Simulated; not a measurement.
# CaWO4 (C2/c): the host for defect calculations, part 3 of 3

Aim: the runs on the perfect crystal CaWO4 (C2/c) that a defect calculation needs first.

Plane-wave PAW DFT, LDA; relaxation of the host's cell and atoms (the session's first sound run).

So far: The structure; Host cell relaxation; Primitive cell on a dense mesh; Self-consistent run; Defect free supercell relaxed from its symmetric sites.

### 6. Defect free supercell relaxed from displaced atoms

This step: plane-wave PAW DFT, LDA; relaxation of the defect-free supercell from random displacements, a test of the host's stability.

pristine.rattled/input.yaml

```yaml
crystal:
  lattice:
    - [7.1863620706, 0.0, -0.0105704712]
    - [0.0, 11.0014990597, 0.0]
    - [-7.0059240508, 0.0, 7.3858554314]
  atoms:
    - { symbol: Ca, position: [0.0, 0.3736636294, 0.125] }
    - { symbol: Ca, position: [0.5, 0.8736636294, 0.125] }
    - { symbol: Ca, position: [0.0, 0.6263363706, 0.375] }
    - { symbol: Ca, position: [0.5, 0.1263363706, 0.375] }
    - { symbol: W, position: [0.0, 0.8820380663, 0.125] }
    - { symbol: W, position: [0.5, 0.3820380663, 0.125] }
    - { symbol: W, position: [0.0, 0.1179619337, 0.375] }
    - { symbol: W, position: [0.5, 0.6179619337, 0.375] }
    - { symbol: O, position: [0.1567386626, 0.2112932326, 0.3334112174] }
    - { symbol: O, position: [0.6567386626, 0.7112932326, 0.3334112174] }
    - { symbol: O, position: [0.3432613374, 0.7112932326, 0.4165887826] }
    - { symbol: O, position: [0.8432613374, 0.2112932326, 0.4165887826] }
    - { symbol: O, position: [0.3432613374, 0.2887067674, 0.1665887826] }
    - { symbol: O, position: [0.8432613374, 0.7887067674, 0.1665887826] }
    - { symbol: O, position: [0.1567386626, 0.7887067674, 0.0834112174] }
    - { symbol: O, position: [0.6567386626, 0.2887067674, 0.0834112174] }
    - { symbol: O, position: [0.2403118768, 0.9657759328, 0.3307004661] }
    - { symbol: O, position: [0.7403118768, 0.4657759328, 0.3307004661] }
    - { symbol: O, position: [0.2596881232, 0.4657759328, 0.4192995339] }
    - { symbol: O, position: [0.7596881232, 0.9657759328, 0.4192995339] }
    - { symbol: O, position: [0.2596881232, 0.5342240672, 0.1692995339] }
    - { symbol: O, position: [0.7596881232, 0.0342240672, 0.1692995339] }
    - { symbol: O, position: [0.2403118768, 0.0342240672, 0.0807004661] }
    - { symbol: O, position: [0.7403118768, 0.5342240672, 0.0807004661] }
    - { symbol: Ca, position: [0.0, 0.3736636294, 0.625] }
    - { symbol: Ca, position: [0.5, 0.8736636294, 0.625] }
    - { symbol: Ca, position: [0.0, 0.6263363706, 0.875] }
    - { symbol: Ca, position: [0.5, 0.1263363706, 0.875] }
    - { symbol: W, position: [0.0, 0.8820380663, 0.625] }
    - { symbol: W, position: [0.5, 0.3820380663, 0.625] }
    - { symbol: W, position: [0.0, 0.1179619337, 0.875] }
    - { symbol: W, position: [0.5, 0.6179619337, 0.875] }
    - { symbol: O, position: [0.1567386626, 0.2112932326, 0.8334112174] }
    - { symbol: O, position: [0.6567386626, 0.7112932326, 0.8334112174] }
    - { symbol: O, position: [0.3432613374, 0.7112932326, 0.9165887826] }
    - { symbol: O, position: [0.8432613374, 0.2112932326, 0.9165887826] }
    - { symbol: O, position: [0.3432613374, 0.2887067674, 0.6665887826] }
    - { symbol: O, position: [0.8432613374, 0.7887067674, 0.6665887826] }
    - { symbol: O, position: [0.1567386626, 0.7887067674, 0.5834112174] }
    - { symbol: O, position: [0.6567386626, 0.2887067674, 0.5834112174] }
    - { symbol: O, position: [0.2403118768, 0.9657759328, 0.8307004661] }
    - { symbol: O, position: [0.7403118768, 0.4657759328, 0.8307004661] }
    - { symbol: O, position: [0.2596881232, 0.4657759328, 0.9192995339] }
    - { symbol: O, position: [0.7596881232, 0.9657759328, 0.9192995339] }
    - { symbol: O, position: [0.2596881232, 0.5342240672, 0.6692995339] }
    - { symbol: O, position: [0.7596881232, 0.0342240672, 0.6692995339] }
    - { symbol: O, position: [0.2403118768, 0.0342240672, 0.5807004661] }
    - { symbol: O, position: [0.7403118768, 0.5342240672, 0.5807004661] }
basis:
  ecutwfc: 420
  xc_grid: 2
hamiltonian:
  xc: lda
kpoints:
  mp_grid: { grid: [1, 1, 1] }
scf:
  occupations: { method: fermi_dirac, width: 0.01 }
  max_iter: 80
output:
  forces: true
relax:
  f_tol: 0.01
  max_steps: 120
  random_displacement: { amplitude: 0.08, seed: 57 }
checkpoint:
  write: "../pristine.rattled.run"
  compress: false
  write_wavefunctions: false
  write_every: 100000
```

Started as:

```
$ dft run input.yaml --threads 4 --pin off --max-ram 7536MiB --backend cpu --events-out ev --progress --plain --runs-dir out
```

Numbers of over 12 decimals in the logs are rounded to 6 here.

The program printed:

```text
[...]
Crystal: 48 atoms, lattice volume = 583.117 Å³
Basis set: ecut = 420 eV, 11395 PW (Γ), exchange–correlation on 100×150×144 points (8 copies of the dense FFT grid, shifted against one another)
Bands: 240, of which v1, the nominal top of the filled ones, is band 192 counted from 1 (191 counted from 0)
Symmetry: 1 space group operations
k-points: 1
[...]
SCF iter   1: F=—  HF=-113033.730546 eV  |F-HF|=—  |Δ(HF+E_count)|=         —  Δρ=1.75e-2  dr2=1.63e0  ethr=1.77e-3  ⟨swp⟩=6.0  Hψ=1010  notcnv=0  defer=20
[...]
SCF iter   8: F=-113033.337315 eV  HF=-113033.337316 eV  |F-HF|=4.40e-7  |Δ(HF+E_count)|=   9.64e-7  Δρ=1.52e-5  dr2=1.44e-6  ethr=6.51e-10  ⟨swp⟩=4.0  Hψ=713  notcnv=0
SCF 1 converged in 8 iterations: F = -113033.337315 eV  dr2 = 1.44e-6
[...]
relax step   1: F+E_penalty+E_count = -113033.33731509 eV  Δ(F+E_penalty+E_count) = +0.000e0 eV  max|allowed force component| = 5.738e0 eV/Å  Δτ_max = 0.0000 Å  (8 SCF iters, dr2 threshold 2.50e-6 eV, accepted)
[...]
relax step   2: F+E_penalty+E_count = -113035.84944724 eV  Δ(F+E_penalty+E_count) = -2.512e0 eV  max|allowed force component| = 1.044e0 eV/Å  Δτ_max = 0.1946 Å  (7 SCF iters, dr2 threshold 1.00e-4 eV, accepted)
relax step   3: F+E_penalty+E_count = -113036.34586045 eV  Δ(F+E_penalty+E_count) = -4.964e-1 eV  max|allowed force component| = 5.624e-2 eV/Å  Δτ_max = 0.1194 Å  (7 SCF iters, dr2 threshold 6.81e-5 eV, accepted)
relax step   4: F+E_penalty+E_count = -113036.35144608 eV  Δ(F+E_penalty+E_count) = -5.586e-3 eV  max|allowed force component| = 1.527e-2 eV/Å  Δτ_max = 0.0222 Å  (8 SCF iters, dr2 threshold 1.98e-7 eV, accepted)
SCF iter   1: F=—  HF=-113036.353820 eV  |F-HF|=—  |Δ(HF+E_count)|=         —  Δρ=4.95e-4  dr2=8.98e-4  ethr=2.23e-6  ⟨swp⟩=3.0  Hψ=429  notcnv=0  defer=39
[...]
SCF iter   7: F=-113036.351676 eV  HF=-113036.351676 eV  |F-HF|=1.03e-8  |Δ(HF+E_count)|=   2.51e-8  Δρ=1.73e-6  dr2=1.86e-8  ethr=2.60e-11  ⟨swp⟩=3.0  Hψ=620  notcnv=0
SCF 5 converged in 7 iterations: F = -113036.351676 eV  dr2 = 1.86e-8
relax step   5: F+E_penalty+E_count = -113036.35167550 eV  Δ(F+E_penalty+E_count) = -2.294e-4 eV  max|allowed force component| = 3.329e-3 eV/Å  Δτ_max = 0.0041 Å  (7 SCF iters, accepted)
SCF converged after 7 iterations
Free energy (F): -113036.351676 eV
[...]
Internal energy: -113036.351676 eV  (E = F + TS)
E sigma→0 (E₀):  -113036.351676 eV
Fermi energy:    9.950633 eV
[...]
--- Forces (eV/Å), atoms counted from 1 ---
  atom   1  Ca     0.00034956    -0.00212176     0.00037950
  atom   2  Ca    -0.00005084    -0.00265743     0.00003941
  atom   3  Ca     0.00013467     0.00332917     0.00002580
  atom   4  Ca    -0.00024582     0.00209377     0.00008950
  atom   5  W     -0.00134536     0.00046058     0.00043667
  atom   6  W      0.00064996    -0.00026534     0.00083209
  atom   7  W     -0.00028533    -0.00099021    -0.00063943
  atom   8  W      0.00073815     0.00183010    -0.00014776
  atom   9  O      0.00094389     0.00029911    -0.00008782
  atom  10  O      0.00082346    -0.00098135     0.00038799
  atom  11  O     -0.00030998    -0.00122244    -0.00022860
  atom  12  O     -0.00115227     0.00110075    -0.00015283
  atom  13  O     -0.00122556     0.00013546     0.00000579
  atom  14  O     -0.00011790    -0.00035509    -0.00015408
  atom  15  O      0.00223193    -0.00002013     0.00018810
  atom  16  O     -0.00007668    -0.00024012     0.00013116
  atom  17  O      0.00020804    -0.00012177    -0.00058381
  atom  18  O     -0.00065658     0.00051740    -0.00022437
  atom  19  O      0.00035122    -0.00020490     0.00038148
  atom  20  O      0.00040581     0.00046971     0.00039374
  atom  21  O      0.00041602    -0.00077839    -0.00055955
  atom  22  O      0.00053478     0.00010213     0.00056111
  atom  23  O     -0.00086431     0.00081278    -0.00162003
  atom  24  O     -0.00027516    -0.00095874     0.00098478
  atom  25  Ca    -0.00013565    -0.00228441     0.00010601
  atom  26  Ca    -0.00021003    -0.00237575    -0.00035594
  atom  27  Ca    -0.00041260     0.00319699     0.00008705
  atom  28  Ca     0.00001915     0.00172620     0.00003902
  atom  29  W      0.00102489     0.00032033    -0.00119102
  atom  30  W     -0.00039701     0.00035169    -0.00085035
  atom  31  W      0.00007007    -0.00258981     0.00056162
  atom  32  W     -0.00102142     0.00135044    -0.00035105
  atom  33  O      0.00084832     0.00056851     0.00022710
  atom  34  O      0.00088865    -0.00007129     0.00016089
  atom  35  O      0.00035216    -0.00119209    -0.00006820
  atom  36  O     -0.00166091     0.00069415    -0.00008430
  atom  37  O     -0.00015201     0.00025540     0.00025718
  atom  38  O     -0.00159565    -0.00080790    -0.00022048
  atom  39  O      0.00080801     0.00008755    -0.00018714
  atom  40  O      0.00048749    -0.00009269     0.00049785
  atom  41  O     -0.00039832     0.00036046    -0.00026179
  atom  42  O     -0.00077665     0.00043578     0.00031226
  atom  43  O     -0.00013478     0.00075301    -0.00049726
  atom  44  O      0.00096822     0.00011401     0.00059077
  atom  45  O      0.00036322    -0.00067334    -0.00015360
  atom  46  O      0.00053308     0.00036643     0.00131864
  atom  47  O     -0.00026688     0.00057264    -0.00074930
  atom  48  O     -0.00037557    -0.00129517     0.00038311
  max |Σ_I F_I| component: 9.89e-6 eV/Å
--- Relaxed structure (5 steps of the walk, 5 accepted, 0 SCFs on fresh bases) ---
  F+E_penalty+E_count = -113036.35167550 eV   max|allowed force component| = 3.329e-3 eV/Å
  atoms:
    - { symbol: Ca, position: [0.002148, 0.374828, 0.126383] }
    - { symbol: Ca, position: [0.502097, 0.874840, 0.126408] }
    - { symbol: Ca, position: [0.002105, 0.625554, 0.376400] }
    - { symbol: Ca, position: [0.502140, 0.125552, 0.376382] }
    - { symbol: W, position: [0.002083, 0.881583, 0.126409] }
    - { symbol: W, position: [0.502154, 0.381560, 0.126371] }
    - { symbol: W, position: [0.002201, 0.118799, 0.376411] }
    - { symbol: W, position: [0.502061, 0.618834, 0.376397] }
    - { symbol: O, position: [0.156869, 0.212022, 0.333188] }
    - { symbol: O, position: [0.656749, 0.712010, 0.333154] }
    - { symbol: O, position: [0.347391, 0.712049, 0.419630] }
    - { symbol: O, position: [0.847485, 0.211975, 0.419626] }
    - { symbol: O, position: [0.347465, 0.288361, 0.169596] }
    - { symbol: O, position: [0.847387, 0.788392, 0.169635] }
    - { symbol: O, position: [0.156762, 0.788374, 0.083192] }
    - { symbol: O, position: [0.656852, 0.288388, 0.083128] }
    - { symbol: O, position: [0.243264, 0.965511, 0.331426] }
    - { symbol: O, position: [0.743419, 0.465429, 0.331402] }
    - { symbol: O, position: [0.260983, 0.465506, 0.421387] }
    - { symbol: O, position: [0.760869, 0.965434, 0.421382] }
    - { symbol: O, position: [0.260917, 0.534917, 0.171379] }
    - { symbol: O, position: [0.760891, 0.034927, 0.171378] }
    - { symbol: O, position: [0.243331, 0.034910, 0.081432] }
    - { symbol: O, position: [0.743358, 0.534939, 0.081384] }
    - { symbol: Ca, position: [0.002145, 0.374832, 0.626374] }
    - { symbol: Ca, position: [0.502124, 0.874834, 0.626416] }
    - { symbol: Ca, position: [0.002138, 0.625549, 0.876405] }
    - { symbol: Ca, position: [0.502139, 0.125564, 0.876390] }
    - { symbol: W, position: [0.002131, 0.881576, 0.626433] }
    - { symbol: W, position: [0.502154, 0.381557, 0.626375] }
    - { symbol: W, position: [0.002176, 0.118817, 0.876389] }
    - { symbol: W, position: [0.502080, 0.618839, 0.876391] }
    - { symbol: O, position: [0.156852, 0.212021, 0.833159] }
    - { symbol: O, position: [0.656794, 0.712002, 0.833160] }
    - { symbol: O, position: [0.347397, 0.712038, 0.919630] }
    - { symbol: O, position: [0.847466, 0.212003, 0.919600] }
    - { symbol: O, position: [0.347439, 0.288369, 0.669591] }
    - { symbol: O, position: [0.847440, 0.788394, 0.669665] }
    - { symbol: O, position: [0.156821, 0.788360, 0.583223] }
    - { symbol: O, position: [0.656829, 0.288387, 0.583113] }
    - { symbol: O, position: [0.243313, 0.965503, 0.831445] }
    - { symbol: O, position: [0.743422, 0.465429, 0.831395] }
    - { symbol: O, position: [0.260957, 0.465485, 0.921374] }
    - { symbol: O, position: [0.760835, 0.965453, 0.921368] }
    - { symbol: O, position: [0.260928, 0.534919, 0.671380] }
    - { symbol: O, position: [0.760887, 0.034930, 0.671368] }
    - { symbol: O, position: [0.243345, 0.034891, 0.581451] }
    - { symbol: O, position: [0.743390, 0.534955, 0.581403] }
```

Elapsed: 16 s, on 4 threads of Arm Neoverse V1, shared host; peak memory 0.72 GiB.

The steps of the relaxation:

```csv
step,energy less that of the first step (eV),largest force component (eV/Å)
1,0.0000,5.7385
2,-2.5121,1.0437
3,-3.0085,0.0562
4,-3.0141,0.0153
5,-3.0144,0.0033
```

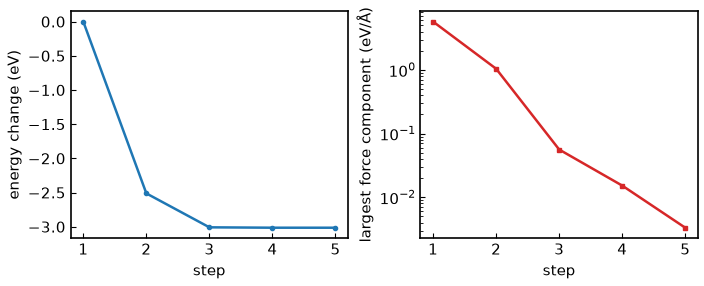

Energy and largest force along the relaxation.

The atoms that moved most (Å, from the sites as typed, ahead of the random displacement, the mean shift of all atoms taken out):

```csv
atom,dx,dy,dz,length
O42,0.012,-0.006,-0.005,0.014
O18,0.012,-0.006,-0.005,0.014
O48,0.012,0.006,-0.005,0.014
O40,-0.003,-0.006,-0.012,0.014
O44,-0.012,-0.006,0.005,0.014
O20,-0.012,-0.006,0.005,0.014
O10,-0.004,0.006,-0.012,0.014
O24,0.012,0.006,-0.005,0.014
```

The relaxation ends 63 meV an atom lower than the displaced start, with a largest force component of 0.0033 eV/Å.

### 7. Summary of results

| Property | Result |
| --- | --- |
| primitive cell vectors, lengths | 6.570, 6.570, 5.090 Å |
| supercell relaxed in its symmetry less the displaced and relaxed one | 0.000 eV |
| energy an atom at the zone centre alone less that on the dense mesh | 0.018 eV |

Step 2: First to last step the energy falls by 0.742 eV, across changes of basis; the largest move, 0.07 Å, is that of O12 and 3 other atoms alike. Step 5: From the first step to the last the energy fell by 0.011 eV, and the largest move was 0.014 Å (O33 and 15 other atoms alike). Step 6: The energy fell by 3.014 eV from the randomly displaced start; against the sites as typed, O42 ends farthest off, by 0.01 Å, once the mean shift is taken out. The displaced cell ends within 0.01 eV of the symmetric one relaxed in its symmetry, so no lower structure shows in this supercell. All at zero temperature.

[Logs are printed without paths, hosts, clocks, repeated set-up lines and the standing remarks that a program may print on its own settings, such as how far it seeks lower states.]

[Hosts, paths, dates, database ids (printed as entryN), source tags and the programs' standing remarks are cut or masked in the printed files.]

[Runs of the host that timed out are not shown.]

[For some hosts the program warned that the k-mesh of the response run may be too coarse for force constants and the static dielectric constant; such warnings are not always shown.]
